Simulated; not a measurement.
# Phonon branches of Be₂C

Be₂C, cubic, space group Fm3̄m (No. 225), a = 4.268 Å. The phonons were computed with LDA by linear response on a 4 × 4 × 4 mesh of wavevectors (a plane-wave cutoff of 420 eV and 12 × 12 × 12 k-points), at the computed lattice constants. The density of states beside it is slightly smoothed.

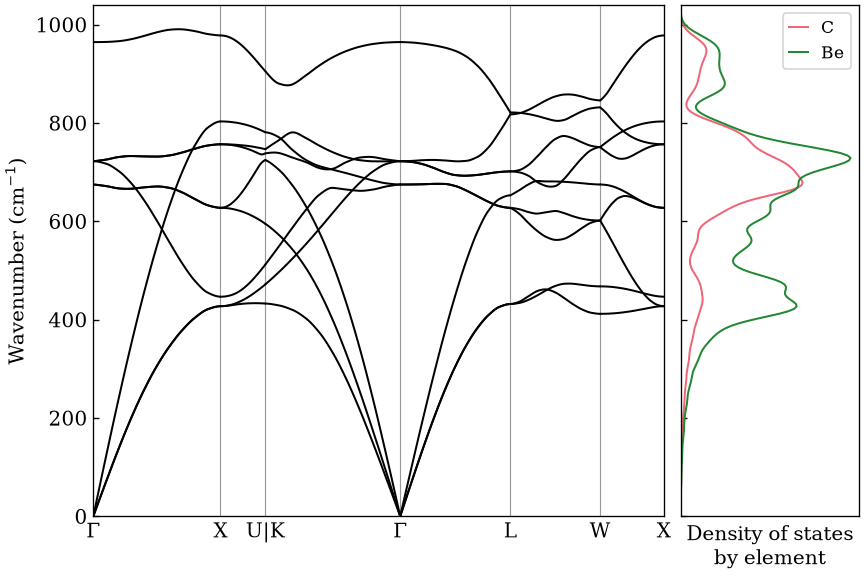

Half of the modes lie below 669 cm⁻¹. The slopes of the acoustic branches next to Γ give speeds of sound towards X of 9.0 km/s for the two transverse waves and 15.6 km/s for the longitudinal one. Along Γ–X, for example, the two lowest branches coincide: they are the transverse acoustic pair, which reaches 427 cm⁻¹ at X. The zero-point energy comes to 119 meV per atom. Close to Γ the long-range electric field of the longitudinal optical vibrations matters: towards X the highest mode starts at 965 cm⁻¹, while without that field no zone-centre mode would lie above 722 cm⁻¹.

| point | frequencies (cm⁻¹) |
| --- | --- |
| Γ | 0.0 (3×), 675 (2×), 722 (3×), 965 |
| X | 427 (2×), 447, 628 (2×), 757 (2×), 803, 978 |
| U, K | 433, 472, 512, 595, 725, 738, 747, 781, 905 |
| L | 432 (2×), 627 (2×), 653, 702 (2×), 818, 822 |
| W | 412, 468, 602 (2×), 675, 751 (2×), 832, 846 |

Measured cost: 43 s on 4 threads of Intel Xeon Platinum 8488C (Sapphire Rapids), shared host (DFPT phonons, LDA, Be2C, 3 atoms, k-mesh 12×12×12, cutoff 420 eV, q-mesh 4×4×4).
